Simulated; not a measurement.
# NH₃F (doublet): one geometry, many settings at distance N1–H4 along a hydrogen transfer = 1.242 Å

Aim: run NH₃F (doublet) at one geometry under a spread of methods and options, and see what each costs and gives.

Computed with an electronic-structure code, Gaussian basis. Level: the settings change from run to run.

11 further runs of the same task are left out: 1 for a known fault of the program, 2 for a mislabelled method, 6 that didn't finish, 2 set aside as unsound or not needed.

### Step 1. The system

The geometry derives from fragments relaxed apart (PBE0/def2-TZVP) and kept rigid, so it is no stationary point. A hydrogen atom is moved between rigid fragments.

5 atoms, charge 0, spin multiplicity 2.

Atoms are counted from 1 here; the program's logs count them from 0.

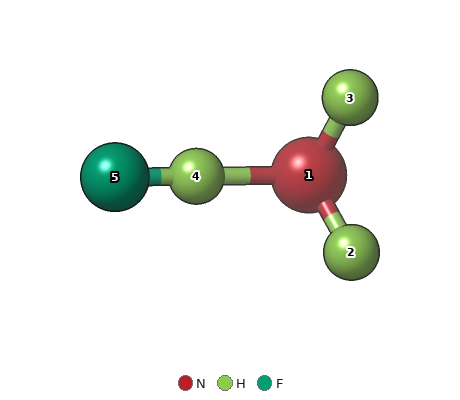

The geometry (nitrogen red, hydrogen green, fluorine teal); atoms are numbered from 1 in the order of the file.

### Step 2. MP2 on UHF/cc-pVDZ

Contents of in.yaml:

```yaml
crystal:
  periodic: [false, false, false]
  atoms:
    - {symbol: N, position_ang: [-1.147610, -0.015822, -0.024626]}
    - {symbol: H, position_ang: [-1.444890, 0.952012, -0.024625]}
    - {symbol: H, position_ang: [-1.444889, -0.418121, 0.855634]}
    - {symbol: H, position_ang: [0.094390, -0.015821, -0.024626]}
    - {symbol: F, position_ang: [0.994390, -0.015821, -0.024626]}
basis:
  gaussian: {orbitals: cc-pVDZ}
magnetization: {spin_polarized: true, initial_magnetization: 1}
hamiltonian: {pseudopotentials: {relativity: none}}
correlation: {method: mp2, electrons: outside_noble_gas}
```

The run is started by

```
$ dft run in.yaml --threads 1 --pin off --events-out ev --progress --plain --max-ram 2393MiB
```

Log:

```text
Functional definition: HF
  name "HF"
  cite "Fock, Z. Phys. 61, 126 (1930) doi:10.1007/BF01340294"
  parent pbe
  exchange = exact_x
  correlation = 0
392 factors; integrals over basis functions are off by at most 1.3e-3 eV
mean field evaluation 1: about -4231.3032 eV, gradient 2.0e1 eV
mean field evaluation 2: about -4231.3353 eV, gradient 2.0e1 eV
mean field evaluation 4: about -4232.8056 eV, gradient 2.0e0 eV
mean field evaluation 8: about -4232.8406 eV, gradient 3.0e-1 eV
mean field evaluation 16: about -4232.8426 eV, gradient 1.4e-6 eV
mean field -4232.84263220 eV, -155.5540976094 hartree, gradient 1.4e-6 eV, S^2 0.759008; 0 other end points of the search recorded, 0 dependent functions left out
2 core orbitals not correlated: weight in the atoms' cores, before any rotation towards them, 1.000 or more for the frozen orbitals, at most 0.000 for the correlated occupied ones
reference -4232.84263220 eV, -155.5540976094 hartree; 8, 7 occupied and 33, 34 virtual orbitals, 392 factors
second order -9.61394212 eV of doubles, -0.00000000 eV of singles
Total energy: -4242.45657432 eV, -155.9074034658 hartree
```

It took 0.18 s on 1 thread of Arm Neoverse V2, shared host.

From the report: ⟨S²⟩ of the determinant 0.759 (pure doublet: 0.75).

### Step 3. NEVPT2(1,4)/cc-pVDZ

Edit in.yaml of step 2 so:

```diff
@@ -10,4 +10,4 @@
   gaussian: {orbitals: cc-pVDZ}
-magnetization: {spin_polarized: true, initial_magnetization: 1}
-hamiltonian: {pseudopotentials: {relativity: none}}
-correlation: {method: mp2, electrons: outside_noble_gas}
+magnetization: {spin_polarized: false, initial_magnetization: 1}
+correlation: {method: sc_nevpt2, electrons: outside_noble_gas, active_space: {window: {electrons: 1, orbitals: 4}, states: [{multiplicity: 2, weights: [1, 1, 1, 0.5]}], root: 2}}
+output: {forces: true}
```

Same command.

Log:

```text
Functional definition: HF
  name "HF"
  cite "Fock, Z. Phys. 61, 126 (1930) doi:10.1007/BF01340294"
  parent pbe
  exchange = exact_x
  correlation = 0
765 factors; integrals over basis functions are off by at most 2.2e-7 eV
mean field evaluation 1: about -4231.2690 eV, gradient 2.7e1 eV
mean field evaluation 2: about -4231.2998 eV, gradient 2.7e1 eV
mean field evaluation 4: about -4232.6914 eV, gradient 2.4e0 eV
mean field evaluation 8: about -4232.7117 eV, gradient 1.5e-1 eV
mean field evaluation 16: about -4232.7123 eV, gradient 1.9e-6 eV
mean field -4232.71228229 eV, -155.5493073387 hartree, gradient 1.9e-6 eV, S^2 0.750000; 0 other end points of the search recorded, 0 dependent functions left out
reference -4232.71228229 eV, -155.5493073387 hartree; 10, 9 occupied and 33, 34 virtual orbitals, 765 factors
state -4232.09925560 eV, -155.5267790232 hartree
state -4223.25697688 eV, -155.2018312738 hartree
state -4221.50018023 eV, -155.1372701877 hartree
state -4215.90975994 eV, -154.9318260315 hartree
state -4232.09925560 eV, -155.5267790232 hartree; corrected -4242.81030430 eV, -155.9204028029 hartree
state -4223.25697688 eV, -155.2018312738 hartree; corrected -4233.17676786 eV, -155.5663768685 hartree
state -4221.50018023 eV, -155.1372701877 hartree; corrected -4231.34743812 eV, -155.4991502406 hartree
state -4215.90975994 eV, -154.9318260315 hartree; corrected -4226.34241760 eV, -155.3152191292 hartree
the calculation of the forces begins
Total energy: -4231.34743812 eV, -155.4991502406 hartree
Atom 0 at    -1.147610    -0.015822    -0.024626 Å, force     1.145379    -3.069880    -4.778301 eV/Å
Atom 1 at    -1.444890     0.952012    -0.024625 Å, force    -2.041573     5.474705     0.388235 eV/Å
Atom 2 at    -1.444889    -0.418121     0.855634 Å, force    -2.041570    -1.922569     5.140706 eV/Å
Atom 3 at     0.094390    -0.015821    -0.024626 Å, force    -1.354014    -1.038216    -1.615994 eV/Å
Atom 4 at     0.994390    -0.015821    -0.024626 Å, force     4.291778     0.555960     0.865354 eV/Å
Dipole moment:    -0.093807    -0.108066    -0.168207 e Å
```

Run time: 0.99 s. Hardware: 1 thread of Arm Neoverse V2, shared host.

From the report: 3 determinants; active occupations (of the averaged states) 0.29, 0.29, 0.29, 0.14.

### Step 4. NEVPT2(7,4)/STO-3G

Contents of in.yaml:

```yaml
crystal:
  periodic: [false, false, false]
  atoms:
    - {symbol: N, position_ang: [-1.147610, -0.015822, -0.024626]}
    - {symbol: H, position_ang: [-1.444890, 0.952012, -0.024625]}
    - {symbol: H, position_ang: [-1.444889, -0.418121, 0.855634]}
    - {symbol: H, position_ang: [0.094390, -0.015821, -0.024626]}
    - {symbol: F, position_ang: [0.994390, -0.015821, -0.024626]}
basis:
  gaussian: {orbitals: STO-3G, point_charges: [{charge: 1.00, position_ang: [5.958, -0.110, -0.840]}]}
magnetization: {spin_polarized: false, initial_magnetization: 1}
correlation: {method: sc_nevpt2, electrons: valence, active_space: {window: {electrons: 7, orbitals: 4}, states: [{multiplicity: 2, weights: [1, 1]}], root: 0}}
accuracy: high
```

Launched as before.

Log:

```text
Functional definition: HF
  name "HF"
  cite "Fock, Z. Phys. 61, 126 (1930) doi:10.1007/BF01340294"
  parent pbe
  exchange = exact_x
  correlation = 0
203 factors; integrals over basis functions are off by at most 2.6e-8 eV
mean field evaluation 1: about -4172.1585 eV, gradient 1.5e1 eV
mean field evaluation 2: about -4172.2168 eV, gradient 1.5e1 eV
mean field evaluation 4: about -4173.2945 eV, gradient 1.6e0 eV
mean field evaluation 8: about -4173.3077 eV, gradient 8.8e-3 eV
mean field evaluation 16: about -4169.8324 eV, gradient 5.3e0 eV
mean field -4173.30772095 eV, -153.3662299755 hartree, gradient 2.5e-8 eV, S^2 0.750000; 1 other end points of the search recorded, 0 dependent functions left out
reference -4173.30772095 eV, -153.3662299755 hartree; 10, 9 occupied and 3, 4 virtual orbitals, 203 factors
state -4173.29600866 eV, -153.3657995567 hartree
state -4171.00044636 eV, -153.2814391982 hartree
state -4173.29600866 eV, -153.3657995567 hartree; corrected -4174.72860194 eV, -153.4184463885 hartree
state -4171.00044636 eV, -153.2814391982 hartree; corrected -4172.36424663 eV, -153.3315579335 hartree
WARN: 2 active orbitals are nearly empty or full. The corrections depend on them more than the energy does, and are more stable in an active space without them
Total energy: -4174.72860194 eV, -153.4184463885 hartree
```

Wall time 0.09 s (1 thread of Arm Neoverse V2, shared host).

From the report: 4 determinants; active occupations (of the averaged states) 2.00, 2.00, 1.50, 1.50. The report marks this result as in doubt.

### Step 5. CCSD on UHF/cc-pVDZ

Contents of in.yaml:

```yaml
crystal:
  periodic: [false, false, false]
  atoms:
    - {symbol: N, position_ang: [-1.147610, -0.015822, -0.024626]}
    - {symbol: H, position_ang: [-1.444890, 0.952012, -0.024625]}
    - {symbol: H, position_ang: [-1.444889, -0.418121, 0.855634]}
    - {symbol: H, position_ang: [0.094390, -0.015821, -0.024626]}
    - {symbol: F, position_ang: [0.994390, -0.015821, -0.024626]}
basis:
  gaussian: {orbitals: cc-pVDZ}
magnetization: {spin_polarized: true, initial_magnetization: 1}
correlation: {method: ccsd, electrons: valence, diis_vectors: 1}
```

Launched as before.

Log:

```text
Functional definition: HF
  name "HF"
  cite "Fock, Z. Phys. 61, 126 (1930) doi:10.1007/BF01340294"
  parent pbe
  exchange = exact_x
  correlation = 0
392 factors; integrals over basis functions are off by at most 1.3e-3 eV
mean field evaluation 1: about -4231.3032 eV, gradient 2.0e1 eV
mean field evaluation 2: about -4231.3353 eV, gradient 2.0e1 eV
mean field evaluation 4: about -4232.8056 eV, gradient 2.0e0 eV
mean field evaluation 8: about -4232.8406 eV, gradient 3.0e-1 eV
mean field evaluation 16: about -4232.8426 eV, gradient 1.4e-6 eV
mean field evaluation 32: about -4230.7233 eV, gradient 4.8e-1 eV
mean field evaluation 64: about -4230.7262 eV, gradient 4.5e-4 eV
mean field -4232.84263220 eV, -155.5540976094 hartree, gradient 1.4e-6 eV, S^2 0.759008; 1 other end points of the search recorded, 0 dependent functions left out
determinant -4232.84263220 eV, -155.5540976094 hartree, with singles and doubles -4243.07849027 eV, -155.9302584556 hartree
determinant -4230.72616786 eV, -155.4763189796 hartree, with singles and doubles -4241.05096662 eV, -155.8557483357 hartree
2 core orbitals not correlated: weight in the atoms' cores, before any rotation towards them, 1.000 or more for the frozen orbitals, at most 0.000 for the correlated occupied ones
reference -4232.84263220 eV, -155.5540976094 hartree; 8, 7 occupied and 33, 34 virtual orbitals, 392 factors
second order -9.61394212 eV of doubles, -0.00000000 eV of singles
cycle   1  -10.23650016 eV  change   -6.4e-4 eV  update   2.8e-3
cycle   2  -10.23845064 eV  change   -2.0e-3 eV  update   2.4e-3
cycle   3  -10.23729037 eV  change    1.2e-3 eV  update   1.5e-3
cycle   4  -10.23839146 eV  change   -1.1e-3 eV  update   6.6e-4
cycle   5  -10.23829631 eV  change    9.5e-5 eV  update   5.3e-4
cycle   6  -10.23860015 eV  change   -3.0e-4 eV  update   4.1e-4
cycle   7  -10.23867043 eV  change   -7.0e-5 eV  update   3.8e-4
cycle   8  -10.23885931 eV  change   -1.9e-4 eV  update   2.9e-4
cycle   9  -10.23882050 eV  change    3.9e-5 eV  update   2.3e-4
cycle  10  -10.23886502 eV  change   -4.5e-5 eV  update   1.8e-4
cycle  11  -10.23885840 eV  change    6.6e-6 eV  update   1.6e-4
cycle  12  -10.23888429 eV  change   -2.6e-5 eV  update   1.4e-4
cycle  13  -10.23889890 eV  change   -1.5e-5 eV  update   1.2e-4
cycle  14  -10.23892247 eV  change   -2.4e-5 eV  update   9.2e-5
cycle  15  -10.23892828 eV  change   -5.8e-6 eV  update   7.6e-5
cycle  16  -10.23893763 eV  change   -9.4e-6 eV  update   6.5e-5
cycle  17  -10.23894711 eV  change   -9.5e-6 eV  update   5.8e-5
cycle  18  -10.23895836 eV  change   -1.1e-5 eV  update   4.8e-5
cycle  19  -10.23896513 eV  change   -6.8e-6 eV  update   3.9e-5
cycle  20  -10.23896875 eV  change   -3.6e-6 eV  update   3.2e-5
cycle  21  -10.23897244 eV  change   -3.7e-6 eV  update   2.8e-5
cycle  22  -10.23897671 eV  change   -4.3e-6 eV  update   2.5e-5
cycle  23  -10.23898140 eV  change   -4.7e-6 eV  update   2.1e-5
cycle  24  -10.23898389 eV  change   -2.5e-6 eV  update   1.7e-5
cycle  25  -10.23898561 eV  change   -1.7e-6 eV  update   1.4e-5
Total energy: -4243.08161781 eV, -155.9303733904 hartree
```

Run time: 1.6 s. Hardware: 1 thread of Arm Neoverse V2, shared host.

From the report: ⟨S²⟩ of the determinant 0.759 (pure doublet: 0.75); correlation -10.2390 eV; T1 0.016; largest double amplitude 0.04.

### Step 6. CCSD(T)/cc-pVDZ

Edit in.yaml of step 5 so:

```diff
@@ -10,3 +10,6 @@
   gaussian: {orbitals: cc-pVDZ}
-magnetization: {spin_polarized: true, initial_magnetization: 1}
-correlation: {method: ccsd, electrons: valence, diis_vectors: 1}
+magnetization: {spin_polarized: false, initial_magnetization: 1}
+hamiltonian: {xc: {name: PBE}, pseudopotentials: {relativity: scalar}}
+correlation: {method: ccsd_t, electrons: valence}
+accuracy: high
+scf: {lower_state_search: off}
```

Same command.

Log:

```text
Functional definition: PBE
  name "PBE"
  cite "Perdew, Burke & Ernzerhof, Phys. Rev. Lett. 77, 3865 (1996) doi:10.1103/PhysRevLett.77.3865"
  parent pbe
  parameter kappa = 0.804
  parameter beta = 0.06672455060314922
  exchange = pbe_x(kappa = kappa, mu = beta*pi^2/3)
  correlation = pbe_c(beta = beta)
these checks for a lower state are left out or cut short: stability, starts, cluster_reference, orbital_swaps, neighbouring_geometries, increment
885 factors; integrals over basis functions are off by at most 3.3e-9 eV
mean field evaluation 1: about -4247.7345 eV, gradient 4.4e1 eV
mean field evaluation 2: about -4247.7313 eV, gradient 4.4e1 eV
mean field evaluation 4: about -4251.3486 eV, gradient 3.2e0 eV
mean field evaluation 8: about -4251.3756 eV, gradient 4.0e-1 eV
mean field evaluation 16: about -4251.3764 eV, gradient 4.2e-5 eV
mean field -4251.37635393 eV, -156.2351993204 hartree, gradient 3.8e-8 eV, S^2 0.750000; 0 other end points of the search recorded, 0 dependent functions left out
2 core orbitals not correlated: weight in the atoms' cores, before any rotation towards them, 1.000 or more for the frozen orbitals, at most 0.000 for the correlated occupied ones
reference -4234.97442369 eV, -155.6324395019 hartree; 8, 7 occupied and 33, 34 virtual orbitals, 885 factors
second order -10.21747315 eV of doubles, -0.52392142 eV of singles
cycle   1  -10.64877608 eV  change    9.0e-2 eV  update   7.0e-2
cycle   2  -10.86888074 eV  change   -2.2e-1 eV  update   3.8e-2
cycle   3  -10.97647349 eV  change   -1.1e-1 eV  update   1.2e-2
cycle   4  -10.98453169 eV  change   -8.1e-3 eV  update   6.4e-3
cycle   5  -10.98753075 eV  change   -3.0e-3 eV  update   3.3e-3
cycle   6  -10.98837477 eV  change   -8.4e-4 eV  update   1.6e-3
cycle   7  -10.98890695 eV  change   -5.3e-4 eV  update   9.7e-4
cycle   8  -10.98929001 eV  change   -3.8e-4 eV  update   6.2e-4
cycle   9  -10.98920171 eV  change    8.8e-5 eV  update   3.8e-4
cycle  10  -10.98909038 eV  change    1.1e-4 eV  update   2.6e-4
cycle  11  -10.98936139 eV  change   -2.7e-4 eV  update   1.4e-4
cycle  12  -10.98929397 eV  change    6.7e-5 eV  update   6.5e-5
cycle  13  -10.98930630 eV  change   -1.2e-5 eV  update   1.8e-5
cycle  14  -10.98929425 eV  change    1.2e-5 eV  update   7.0e-6
cycle  15  -10.98929264 eV  change    1.6e-6 eV  update   2.2e-6
cycle  16  -10.98929203 eV  change    6.1e-7 eV  update   1.0e-6
cycle  17  -10.98929163 eV  change    4.0e-7 eV  update   3.4e-7
cycle  18  -10.98929165 eV  change   -2.0e-8 eV  update   1.4e-7
cycle  19  -10.98929176 eV  change   -1.1e-7 eV  update   5.0e-8
cycle  20  -10.98929178 eV  change   -1.7e-8 eV  update   2.4e-8
cycle  21  -10.98929132 eV  change    4.6e-7 eV  update   6.7e-8
cycle  22  -10.98929134 eV  change   -2.2e-8 eV  update   1.8e-8
cycle  23  -10.98929133 eV  change    1.1e-8 eV  update   5.0e-9
cycle  24  -10.98929133 eV  change  -3.9e-10 eV  update   1.7e-9
perturbative correction -0.18829530 eV, -0.0069197247 hartree
Total energy: -4246.15201033 eV, -156.0432082342 hartree
Relativity: scalar
Checks for a lower state left out: stability, starts, cluster_reference, orbital_swaps, neighbouring_geometries, increment
```

Wall time 3.3 s (1 thread of Arm Neoverse V2, shared host).

From the report: correlation -11.1776 eV; T1 0.027; largest double amplitude 0.04. The orbitals are Kohn-Sham ones, so correlation energy and T1 don't compare with those on Hartree-Fock orbitals.

### Step 7. CASCI(5,3)/6-31G

Edit in.yaml of step 6 so:

```diff
@@ -9,7 +9,6 @@
 basis:
-  gaussian: {orbitals: cc-pVDZ}
+  gaussian: {orbitals: 6-31G}
 magnetization: {spin_polarized: false, initial_magnetization: 1}
-hamiltonian: {xc: {name: PBE}, pseudopotentials: {relativity: scalar}}
-correlation: {method: ccsd_t, electrons: valence}
-accuracy: high
-scf: {lower_state_search: off}
+correlation: {active_space: {window: {electrons: 5, orbitals: 3}, fixed_orbitals: true}}
+scf: {lower_state_search: light}
+output: {forces: true}
```

Same command.

Log:

```text
Functional definition: HF
  name "HF"
  cite "Fock, Z. Phys. 61, 126 (1930) doi:10.1007/BF01340294"
  parent pbe
  exchange = exact_x
  correlation = 0
303 factors; integrals over basis functions are off by at most 2.5e-4 eV
mean field evaluation 1: about -4229.5616 eV, gradient 2.6e1 eV
mean field evaluation 2: about -4229.5630 eV, gradient 2.6e1 eV
mean field evaluation 4: about -4230.9093 eV, gradient 2.3e0 eV
mean field evaluation 8: about -4230.9227 eV, gradient 4.4e-4 eV
mean field -4230.92271761 eV, -155.4835420497 hartree, gradient 5.3e-6 eV, S^2 0.750000; 0 other end points of the search recorded, 0 dependent functions left out
reference -4230.92271761 eV, -155.4835420497 hartree; 10, 9 occupied and 14, 15 virtual orbitals, 303 factors
state -4230.92271761 eV, -155.4835420497 hartree
the calculation of the forces begins
Total energy: -4230.92271761 eV, -155.4835420497 hartree
Atom 0 at    -1.147610    -0.015822    -0.024626 Å, force    -4.375973     1.006673     1.566902 eV/Å
Atom 1 at    -1.444890     0.952012    -0.024625 Å, force    -0.428484    -0.082901    -0.440756 eV/Å
Atom 2 at    -1.444889    -0.418121     0.855634 Å, force    -0.428484    -0.366415    -0.258609 eV/Å
Atom 3 at     0.094390    -0.015821    -0.024626 Å, force    -0.953864    -0.908856    -1.414644 eV/Å
Atom 4 at     0.994390    -0.015821    -0.024626 Å, force     6.186805     0.351499     0.547107 eV/Å
Dipole moment:    -0.946145     0.221354     0.344541 e Å
```

Run time: 0.15 s. Hardware: 1 thread of Arm Neoverse V2, shared host.

From the report: 2 determinants; active occupations 2.00, 2.00, 1.00. With so small a space the active step adds no correlation: the energy is the mean field's.

### Step 8. NEVPT2(9,5)/cc-pVDZ

Edit in.yaml of step 7 so:

```diff
@@ -9,6 +9,4 @@
 basis:
-  gaussian: {orbitals: 6-31G}
+  gaussian: {orbitals: cc-pVDZ}
 magnetization: {spin_polarized: false, initial_magnetization: 1}
-correlation: {active_space: {window: {electrons: 5, orbitals: 3}, fixed_orbitals: true}}
-scf: {lower_state_search: light}
-output: {forces: true}
+correlation: {method: sc_nevpt2, electrons: outside_noble_gas, active_space: {window: {electrons: 9, orbitals: 5}}}
```

The command is unchanged.

Log:

```text
Functional definition: HF
  name "HF"
  cite "Fock, Z. Phys. 61, 126 (1930) doi:10.1007/BF01340294"
  parent pbe
  exchange = exact_x
  correlation = 0
392 factors; integrals over basis functions are off by at most 1.3e-3 eV
mean field evaluation 1: about -4231.2695 eV, gradient 2.7e1 eV
mean field evaluation 2: about -4231.3005 eV, gradient 2.7e1 eV
mean field evaluation 4: about -4232.6908 eV, gradient 2.4e0 eV
mean field evaluation 8: about -4232.7117 eV, gradient 1.5e-1 eV
mean field evaluation 16: about -4232.7122 eV, gradient 2.0e-6 eV
mean field -4232.71224085 eV, -155.5493058158 hartree, gradient 2.0e-6 eV, S^2 0.750000; 0 other end points of the search recorded, 0 dependent functions left out
reference -4232.71224085 eV, -155.5493058158 hartree; 10, 9 occupied and 33, 34 virtual orbitals, 392 factors
state -4232.71224085 eV, -155.5493058158 hartree
state -4232.71224085 eV, -155.5493058158 hartree; corrected -4241.95024438 eV, -155.8887961837 hartree
WARN: 4 active orbitals are nearly empty or full. The corrections depend on them more than the energy does, and are more stable in an active space without them
Total energy: -4241.95024438 eV, -155.8887961837 hartree
```

It took 0.39 s on 1 thread of Arm Neoverse V2, shared host.

From the report: 3 determinants; active occupations 2.00, 2.00, 2.00, 2.00, 1.00. The report marks this result as in doubt.

[end of part 1 of 2]
